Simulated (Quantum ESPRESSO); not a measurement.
## Band-structure run of Cd (part 1 of 2)

Cd (P6₃/mmc, 2 atoms in the cell), computed with Kohn-Sham DFT of a periodic cell, PBEsol, GBRV 1.5 PBEsol, no spin polarisation (Quantum ESPRESSO 7.5).

The structure derives from an entry of the Crystallography Open Database.

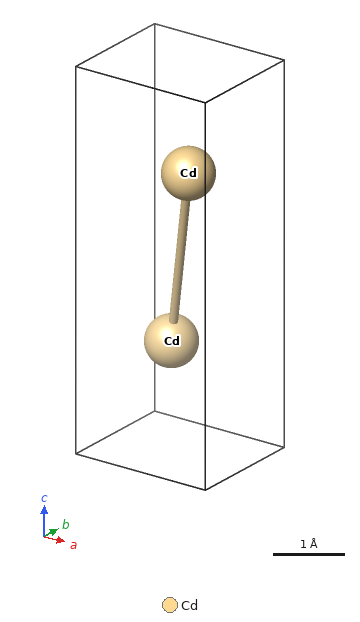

*The input geometry (ball-and-stick view of the cell of the calculation, seen slightly off an axis). An atom can appear more than once, as a periodic image.*

Near neighbours in the periodic cell (some may lie outside the picture): Cd has 12 Cd at 2.98 to 3.29 Å.

The input:
```
&CONTROL
  calculation = 'scf'
  prefix = 'pwscf'
  outdir = './tmp'
  pseudo_dir = './pseudo'
  tprnfor = .true.
  tstress = .true.
  disk_io = 'low'
/
&SYSTEM
  ibrav = 0
  celldm(1) = 8
  nat = 2
  ntyp = 1
  ecutwfc = 45
  ecutrho = 360
  nbnd = 19
  occupations = 'smearing'
  smearing = 'fd'
  degauss = 0.00367493
/
&ELECTRONS
  conv_thr = 4d-10
  electron_maxstep = 120
  mixing_beta = 0.5
/
ATOMIC_SPECIES
Cd   112.4140 cd_pbesol_v1.uspp.F.UPF
CELL_PARAMETERS alat
  0.7036560576080   0.0000000000000   0.0000000000000
 -0.3518280288040   0.6093840214221   0.0000000000000
  0.0000000000000   0.0000000000000   1.3269774955005
ATOMIC_POSITIONS crystal
Cd     0.6666666667    0.3333333333    0.7500000000
Cd     0.3333333333    0.6666666667    0.2500000000
K_POINTS automatic
10 10 5 0 0 0
```

File bands.in:
```
&CONTROL
  calculation = 'bands'
  prefix = 'pwscf'
  outdir = './tmp'
  pseudo_dir = './pseudo'
  disk_io = 'low'
  verbosity = 'high'
/
&SYSTEM
  ibrav = 0
  celldm(1) = 8
  nat = 2
  ntyp = 1
  ecutwfc = 45
  ecutrho = 360
  nbnd = 19
  occupations = 'smearing'
  smearing = 'fd'
  degauss = 0.00367493
/
&ELECTRONS
  conv_thr = 1d-08
  electron_maxstep = 120
  mixing_beta = 0.5
  diago_full_acc = .true.
  startingwfc = 'random'
/
ATOMIC_SPECIES
Cd   112.4140 cd_pbesol_v1.uspp.F.UPF
CELL_PARAMETERS alat
  0.7036560576080   0.0000000000000   0.0000000000000
 -0.3518280288040   0.6093840214221   0.0000000000000
  0.0000000000000   0.0000000000000   1.3269774955005
ATOMIC_POSITIONS crystal
Cd     0.6666666667    0.3333333333    0.7500000000
Cd     0.3333333333    0.6666666667    0.2500000000
K_POINTS crystal
60
 0.0000000000  0.0000000000  0.0000000000 1
 0.0625000000  0.0000000000  0.0000000000 1
 0.1250000000  0.0000000000  0.0000000000 1
 0.1875000000  0.0000000000  0.0000000000 1
 0.2500000000  0.0000000000  0.0000000000 1
 0.3125000000  0.0000000000  0.0000000000 1
 0.3750000000  0.0000000000  0.0000000000 1
 0.4375000000  0.0000000000  0.0000000000 1
 0.5000000000  0.0000000000  0.0000000000 1
 0.4583333333  0.0833333333  0.0000000000 1
 0.4166666667  0.1666666667  0.0000000000 1
 0.3750000000  0.2500000000  0.0000000000 1
 0.3333333333  0.3333333333  0.0000000000 1
 0.3000000000  0.3000000000  0.0000000000 1
 0.2666666667  0.2666666667  0.0000000000 1
 0.2333333333  0.2333333333  0.0000000000 1
 0.2000000000  0.2000000000  0.0000000000 1
 0.1666666667  0.1666666667  0.0000000000 1
 0.1333333333  0.1333333333  0.0000000000 1
 0.1000000000  0.1000000000  0.0000000000 1
 0.0666666667  0.0666666667  0.0000000000 1
 0.0333333333  0.0333333333  0.0000000000 1
 0.0000000000  0.0000000000  0.0000000000 1
 0.0000000000  0.0000000000  0.1666666667 1
 0.0000000000  0.0000000000  0.3333333333 1
 0.0000000000  0.0000000000  0.5000000000 1
 0.0555555556  0.0000000000  0.5000000000 1
 0.1111111111  0.0000000000  0.5000000000 1
 0.1666666667  0.0000000000  0.5000000000 1
 0.2222222222  0.0000000000  0.5000000000 1
 0.2777777778  0.0000000000  0.5000000000 1
 0.3333333333  0.0000000000  0.5000000000 1
 0.3888888889  0.0000000000  0.5000000000 1
 0.4444444444  0.0000000000  0.5000000000 1
 0.5000000000  0.0000000000  0.5000000000 1
 0.4666666667  0.0666666667  0.5000000000 1
 0.4333333333  0.1333333333  0.5000000000 1
 0.4000000000  0.2000000000  0.5000000000 1
 0.3666666667  0.2666666667  0.5000000000 1
 0.3333333333  0.3333333333  0.5000000000 1
 0.3030303030  0.3030303030  0.5000000000 1
 0.2727272727  0.2727272727  0.5000000000 1
 0.2424242424  0.2424242424  0.5000000000 1
 0.2121212121  0.2121212121  0.5000000000 1
 0.1818181818  0.1818181818  0.5000000000 1
 0.1515151515  0.1515151515  0.5000000000 1
 0.1212121212  0.1212121212  0.5000000000 1
 0.0909090909  0.0909090909  0.5000000000 1
 0.0606060606  0.0606060606  0.5000000000 1
 0.0303030303  0.0303030303  0.5000000000 1
 0.0000000000  0.0000000000  0.5000000000 1
 0.5000000000  0.0000000000  0.5000000000 1
 0.5000000000  0.0000000000  0.3750000000 1
 0.5000000000  0.0000000000  0.2500000000 1
 0.5000000000  0.0000000000  0.1250000000 1
 0.5000000000  0.0000000000  0.0000000000 1
 0.3333333333  0.3333333333  0.0000000000 1
 0.3333333333  0.3333333333  0.1666666667 1
 0.3333333333  0.3333333333  0.3333333333 1
 0.3333333333  0.3333333333  0.5000000000 1
```

Launched with:
```bash
OMP_NUM_THREADS=1 mpirun -n 2 pw.x -nk 2 -in pw.in > pw.out
OMP_NUM_THREADS=1 mpirun -n 2 pw.x -nk 2 -in bands.in > bands.out
```

Log:
```
This program is part of the open-source Quantum ESPRESSO suite
     for quantum simulation of materials; please cite
         "P. Giannozzi et al., J. Phys.:Condens. Matter 21 395502 (2009);
         "P. Giannozzi et al., J. Phys.:Condens. Matter 29 465901 (2017);
         "P. Giannozzi et al., J. Chem. Phys. 152 154105 (2020);
          URL
     in publications or presentations arising from this work. More details at

     Message from routine setup:
     using ibrav=0 with symmetry is DISCOURAGED, use correct ibrav instead

     K-points division:     npool     =       2
     Subspace diagonalization in iterative solution of the eigenvalue problem:
     a serial algorithm will be used

     G-vector sticks info
     --------------------
     sticks:   dense  smooth     PW     G-vecs:    dense   smooth      PW
     Sum         769     385    121                33485    11829    2041

     Using Slab Decomposition

     bravais-lattice index     =            0
     lattice parameter (alat)  =       8.0000  a.u.
     unit-cell volume          =     291.3299 (a.u.)^3
     number of atoms/cell      =            2
     number of atomic types    =            1
     number of electrons       =        24.00
     number of Kohn-Sham states=           19
     kinetic-energy cutoff     =      45.0000  Ry
     charge density cutoff     =     360.0000  Ry
     scf convergence threshold =      4.0E-10
     mixing beta               =       0.5000
     number of iterations used =            8  plain     mixing
     Exchange-correlation= SLA  PW   PSX  PSC
                           (   1   4  10   8   0   0   0)

     celldm(1)=   8.000000  celldm(2)=   0.000000  celldm(3)=   0.000000
     celldm(4)=   0.000000  celldm(5)=   0.000000  celldm(6)=   0.000000

     crystal axes: (cart. coord. in units of alat)
               a(1) = (   0.703656   0.000000   0.000000 )
               a(2) = (  -0.351828   0.609384   0.000000 )
               a(3) = (   0.000000   0.000000   1.326977 )

     reciprocal axes: (cart. coord. in units 2 pi/alat)
               b(1) = (  1.421149  0.820501 -0.000000 )
               b(2) = (  0.000000  1.641001  0.000000 )
               b(3) = (  0.000000 -0.000000  0.753592 )

     PseudoPot. # 1 for Cd read from file:
     cd_pbesol_v1.uspp.F.UPF
     Pseudo is Ultrasoft + core correction, Zval = 12.0
     Generated by new atomic code, or converted to UPF format
     Using radial grid of  889 points,  6 beta functions with:
                l(1) =   0
                l(2) =   0
                l(3) =   1
                l(4) =   1
                l(5) =   2
                l(6) =   2
     Q(r) pseudized with  6 coefficients,  rinner =    1.000   1.000   1.000
                                                       1.000   1.000

     atomic species   valence    mass     pseudopotential
     Cd               12.00   112.41400     Cd( 1.00)

     24 Sym. Ops., with inversion, found (12 have fractional translation)

   Cartesian axes

     site n.     atom                  positions (alat units)
         1        Cd     tau(   1) = (   0.3518280   0.2031280   0.9952331  )
         2        Cd     tau(   2) = (  -0.0000000   0.4062560   0.3317444  )

     number of k points=    42  Fermi-Dirac smearing, width (Ry)=  0.0037
                       cart. coord. in units 2pi/alat
        k(    1) = (   0.0000000   0.0000000   0.0000000), wk =   0.0040000
        k(    2) = (   0.0000000   0.0000000   0.1507185), wk =   0.0080000
        k(    3) = (   0.0000000   0.0000000   0.3014369), wk =   0.0080000
        k(    4) = (   0.0000000   0.1641001   0.0000000), wk =   0.0240000
        k(    5) = (   0.0000000   0.1641001   0.1507185), wk =   0.0480000
        k(    6) = (   0.0000000   0.1641001   0.3014369), wk =   0.0480000
        k(    7) = (   0.0000000   0.3282003   0.0000000), wk =   0.0240000
        k(    8) = (   0.0000000   0.3282003   0.1507185), wk =   0.0480000
        k(    9) = (   0.0000000   0.3282003   0.3014369), wk =   0.0480000
        k(   10) = (   0.0000000   0.4923004   0.0000000), wk =   0.0240000
        k(   11) = (   0.0000000   0.4923004   0.1507185), wk =   0.0480000
        k(   12) = (   0.0000000   0.4923004   0.3014369), wk =   0.0480000
        k(   13) = (   0.0000000   0.6564005   0.0000000), wk =   0.0240000
        k(   14) = (   0.0000000   0.6564005   0.1507185), wk =   0.0480000
        k(   15) = (   0.0000000   0.6564005   0.3014369), wk =   0.0480000
        k(   16) = (   0.0000000  -0.8205007   0.0000000), wk =   0.0120000
        k(   17) = (   0.0000000  -0.8205007   0.1507185), wk =   0.0240000
        k(   18) = (   0.0000000  -0.8205007   0.3014369), wk =   0.0240000
        k(   19) = (   0.1421149   0.2461502   0.0000000), wk =   0.0240000
        k(   20) = (   0.1421149   0.2461502   0.1507185), wk =   0.0480000
        k(   21) = (   0.1421149   0.2461502   0.3014369), wk =   0.0480000
        k(   22) = (   0.1421149   0.4102503   0.0000000), wk =   0.0480000
        k(   23) = (   0.1421149   0.4102503   0.1507185), wk =   0.0960000
        k(   24) = (   0.1421149   0.4102503   0.3014369), wk =   0.0960000
        k(   25) = (   0.1421149   0.5743505   0.0000000), wk =   0.0480000
        k(   26) = (   0.1421149   0.5743505   0.1507185), wk =   0.0960000
        k(   27) = (   0.1421149   0.5743505   0.3014369), wk =   0.0960000
        k(   28) = (   0.1421149   0.7384506   0.0000000), wk =   0.0480000
        k(   29) = (   0.1421149   0.7384506   0.1507185), wk =   0.0960000
        k(   30) = (   0.1421149   0.7384506   0.3014369), wk =   0.0960000
        k(   31) = (   0.2842298   0.4923004   0.0000000), wk =   0.0240000
        k(   32) = (   0.2842298   0.4923004   0.1507185), wk =   0.0480000
        k(   33) = (   0.2842298   0.4923004   0.3014369), wk =   0.0480000
        k(   34) = (   0.2842298   0.6564005   0.0000000), wk =   0.0480000
        k(   35) = (   0.2842298   0.6564005   0.1507185), wk =   0.0960000
        k(   36) = (   0.2842298   0.6564005   0.3014369), wk =   0.0960000
        k(   37) = (   0.2842298   0.8205007   0.0000000), wk =   0.0240000
        k(   38) = (   0.2842298   0.8205007   0.1507185), wk =   0.0480000
        k(   39) = (   0.2842298   0.8205007   0.3014369), wk =   0.0480000
        k(   40) = (   0.4263447   0.7384506   0.0000000), wk =   0.0240000
        k(   41) = (   0.4263447   0.7384506   0.1507185), wk =   0.0480000
        k(   42) = (   0.4263447   0.7384506   0.3014369), wk =   0.0480000

     Dense  grid:    33485 G-vectors     FFT dimensions: (  36,  36,  72)

     Smooth grid:    11829 G-vectors     FFT dimensions: (  25,  25,  48)

     Initial potential from superposition of free atoms

     starting charge      22.9999, renormalised to      24.0000

     negative rho (up, down):  4.401E-02 0.000E+00
     Starting wfcs are   18 randomized atomic wfcs +    1 random wfcs

     Self-consistent Calculation

     iteration #  1     ecut=    45.00 Ry     beta= 0.50
     Davidson diagonalization with overlap
     ethr =  1.00E-02,  avg # of iterations =  5.0

     negative rho (up, down):  4.164E-02 0.000E+00

     total energy              =    -228.87318895 Ry
     estimated scf accuracy    <       0.33841779 Ry

     iteration #  2     ecut=    45.00 Ry     beta= 0.50
     Davidson diagonalization with overlap
     ethr =  1.41E-03,  avg # of iterations =  2.0

     negative rho (up, down):  4.236E-02 0.000E+00

     total energy              =    -228.96998875 Ry
     estimated scf accuracy    <       0.01122828 Ry

     iteration #  3     ecut=    45.00 Ry     beta= 0.50
     Davidson diagonalization with overlap
     ethr =  4.68E-05,  avg # of iterations =  3.4

     negative rho (up, down):  4.288E-02 0.000E+00

     total energy              =    -228.97146825 Ry
     estimated scf accuracy    <       0.00098481 Ry

     iteration #  4     ecut=    45.00 Ry     beta= 0.50
     Davidson diagonalization with overlap
     ethr =  4.10E-06,  avg # of iterations =  5.6

     negative rho (up, down):  4.298E-02 0.000E+00

     total energy              =    -228.97175945 Ry
     estimated scf accuracy    <       0.00011277 Ry

     iteration #  5     ecut=    45.00 Ry     beta= 0.50
     Davidson diagonalization with overlap
     ethr =  4.70E-07,  avg # of iterations =  2.9

     negative rho (up, down):  4.305E-02 0.000E+00

     total energy              =    -228.97180481 Ry
     estimated scf accuracy    <       0.00003621 Ry

     iteration #  6     ecut=    45.00 Ry     beta= 0.50
     Davidson diagonalization with overlap
     ethr =  1.51E-07,  avg # of iterations =  2.1

     negative rho (up, down):  4.306E-02 0.000E+00

     total energy              =    -228.97181085 Ry
     estimated scf accuracy    <       0.00000063 Ry

     iteration #  7     ecut=    45.00 Ry     beta= 0.50
     Davidson diagonalization with overlap
     ethr =  2.63E-09,  avg # of iterations =  5.4

     negative rho (up, down):  4.306E-02 0.000E+00

     total energy              =    -228.97181180 Ry
     estimated scf accuracy    <       0.00000016 Ry

     iteration #  8     ecut=    45.00 Ry     beta= 0.50
     Davidson diagonalization with overlap
     ethr =  6.87E-10,  avg # of iterations =  2.3

     negative rho (up, down):  4.306E-02 0.000E+00

     total energy              =    -228.97181180 Ry
     estimated scf accuracy    <       0.00000003 Ry

     iteration #  9     ecut=    45.00 Ry     beta= 0.50
     Davidson diagonalization with overlap
     ethr =  1.18E-10,  avg # of iterations =  3.6

     negative rho (up, down):  4.306E-02 0.000E+00

     End of self-consistent calculation

          k = 0.0000 0.0000 0.0000 (  1487 PWs)   bands (ev):

     1.6983   1.9656   2.3542   2.3542   2.4060   2.4060   2.6200   2.8807
     2.8807   3.1363   3.1363   8.4230   8.5004  21.8770  25.4639  26.2276
    26.2276  26.5272  26.7026

          k = 0.0000 0.0000 0.1507 (  1451 PWs)   bands (ev):

     1.7234   1.9398   2.3525   2.3525   2.3958   2.3958   2.8602   2.9119
     2.9119   3.1174   3.1174   6.3992  10.9168  19.9109  25.4915  26.3834
    26.3834  26.4349  27.8674
```

Cost: the PBEsol band structure behind this (2 atoms in its input) took 26 s (wall time) on 2 MPI ranks of Intel Xeon Platinum 8488C (Sapphire Rapids). The host was shared, so the time is rough.
